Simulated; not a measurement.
## STM study: Si2W(001) (I4/mmm bulk, 8 atomic planes (those closer than 0.6 Å count as one), 9 Å, Si-terminated, slab composition Si3W)

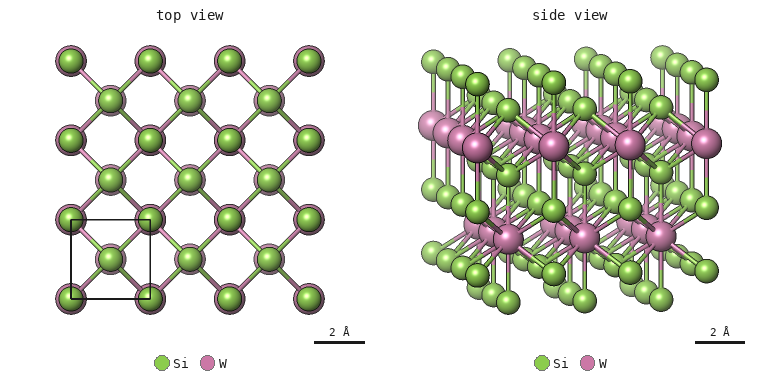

The relaxed structure from above and from the side.

Method: DFT PBE, scalar-relativistic, plane waves, PAW. Cutoff 420 eV, 27 × 27 k-points, Gaussian smearing 0.1 eV, dipole correction. The slab is a cut without reconstruction beyond its cell, at the source's lattice constants, with its lower half held fixed and the rest relaxed. No spin polarisation. Spin–orbit coupling is left out; with W it can shift levels and gaps. The run warns that the functional's potential is rough in the thin density of the vacuum, where the tip is; weak contrasts and barriers may feel it. On this mesh the free atoms still feel up to 0.12 eV/Å.

Tersoff–Hamann simulation (s-wave tip); biases are sample biases. Bias windows are sharp sums over the levels of the k mesh.

The calculation's input:

```yaml
crystal:
  lattice:
    - [3.212, 0.0, 0.0]
    - [0.0, 3.212, 0.0]
    - [0.0, 0.0, 27.1880800457]
  atoms:
    - { symbol: Si, position: [0.5, 0.5, 0.3310274203] }
    - { symbol: Si, position: [0.0, 0.0, 0.3791396802] }
    - { symbol: W, position: [0.5, 0.5, 0.4275417801] }
    - { symbol: Si, position: [0.0, 0.0, 0.47594387] }
    - { symbol: Si, position: [0.5, 0.5, 0.5253426519] }
    - { symbol: W, position: [0.0, 0.0, 0.573817254] }
    - { symbol: Si, position: [0.5, 0.5, 0.6243453069] }
    - { symbol: Si, position: [0.0, 0.0, 0.6709786333] }
basis:
  ecutwfc: 420
  fft_grid_basis: typed
kpoints:
  mp_grid: { grid: [27, 27, 1] }
hamiltonian:
  xc: pbe
scf:
  occupations: { method: gaussian, width: 0.1 }
output:
  forces: true
  eigenvalues: true
  band_densities:
    - { e_range: [-2.0, -1.0] }
    - { e_range: [-1.0, -0.5] }
    - { e_range: [-0.5, -0.25] }
    - { e_range: [-0.25, 0.0] }
    - { e_range: [0.0, 0.25] }
    - { e_range: [0.25, 0.5] }
    - { e_range: [0.5, 1.0] }
    - { e_range: [1.0, 1.5] }
  band_residual_tolerance: 1.0e-05
  write_potential: true
  elf: true
  write_density: true
  volumetric_format: npy
efield:
  axis: 3
  dipole_correction: true
  ramp_width: 0.04
checkpoint:
  read: start.run
  write: ck
  compress: false
  write_wavefunctions: false
  write_every: 100000
```

Launched as:

```sh
dft run input.yaml --threads 4 --pin off --max-ram 5898MiB --backend cpu --events-out ev --progress --plain --runs-dir out
```

Cost without the relaxation before it: 23 s on 4 threads of Intel(R) Xeon(R) 6975P-C (Granite Rapids), with other jobs on the host, peak memory 1.1 GiB.

### 1. One image

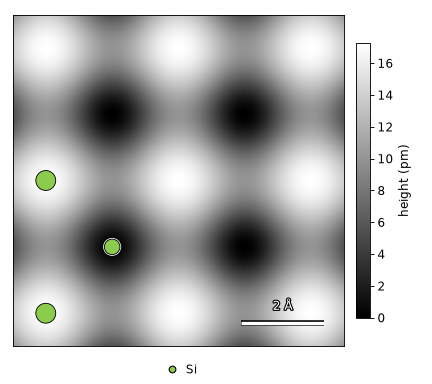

Constant-current image at a set point of 1.8 × 10⁻⁷ e/Å³ of this surface, sample bias −0.25 V. The atoms seen from above are drawn over one corner (deeper ones smaller).

Assign the bright and dark features to the surface structure.

Answer. The brightest spots lie over the top Si atoms; the darkest points are over the Si atoms 1.3 Å below the top plane. The corrugation is 17 pm at a mean tip height of 5.0 Å.

### 2. Approach curves

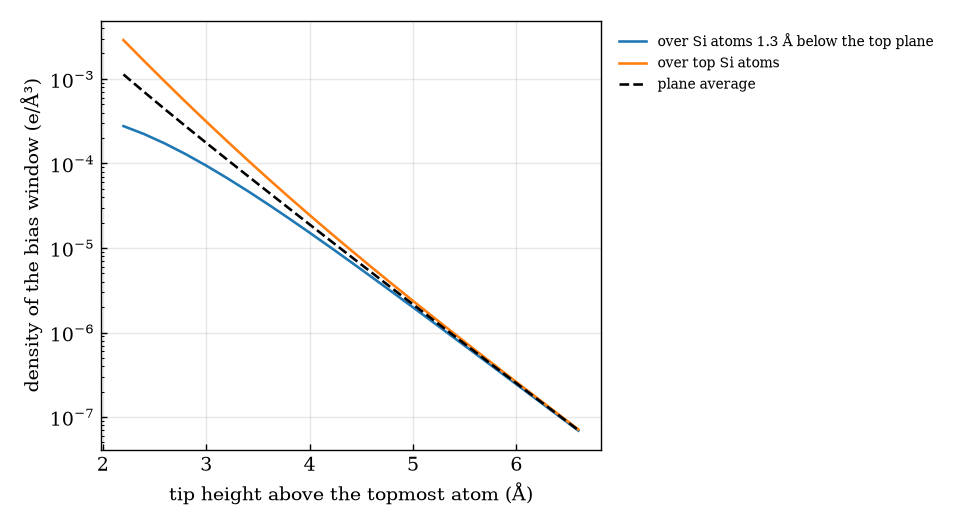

Approach curves over this surface at a sample bias of +1.50 V.

How fast does the current decay, and what apparent barrier height does that imply?

Answer. Near 4 Å the plane average falls as exp(−2.20 z/Å), a factor of 9 per ångström, which gives an apparent barrier of 4.6 eV (0.952 eV Å² times the slope squared). The vacuum level lies 5.11 eV above zero bias. The upper edge of the window lies 3.61 eV under it. The apparent barrier is above 3.61 eV. At 4 Å the 0.50 eV of states nearest the upper edge carry 53 % of the density.

### 3. States by depth

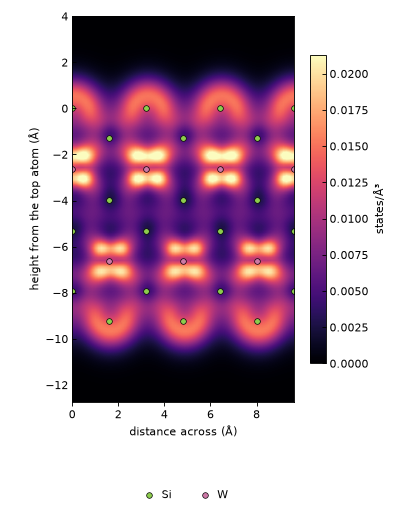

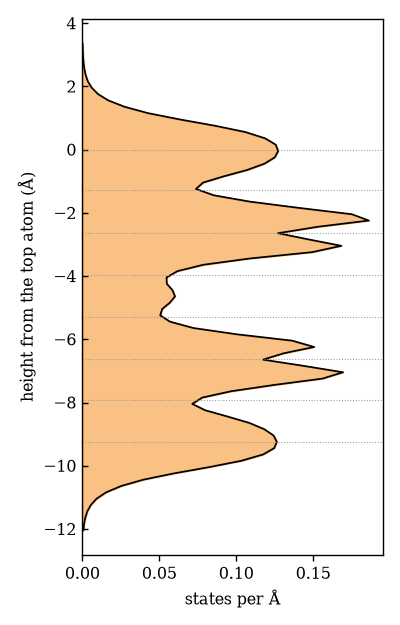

Density of all states between −0.25 and 0.00 eV (zero: the Fermi level) of this surface: side view, averaged along the second cell vector, and the full density summed over planes, the part near the nuclei included (dotted lines mark the atomic planes).

The first picture shows the smooth PAW orbitals' density alone; the shares below count all of it.

How is this energy window spread over the atomic planes?

Answer. The window holds 1.3 states per cell. Shares by plane (space cut midway between planes), top to bottom: Si 16 %, Si 10 %, W 18 %, Si 7 %, Si 8 %, W 15 %, Si 10 %, Si 17 %; the outer planes' shares include the vacuum, and density in a gap between layers is shared out between the planes on either side. The outer planes of both faces hold more than their share.
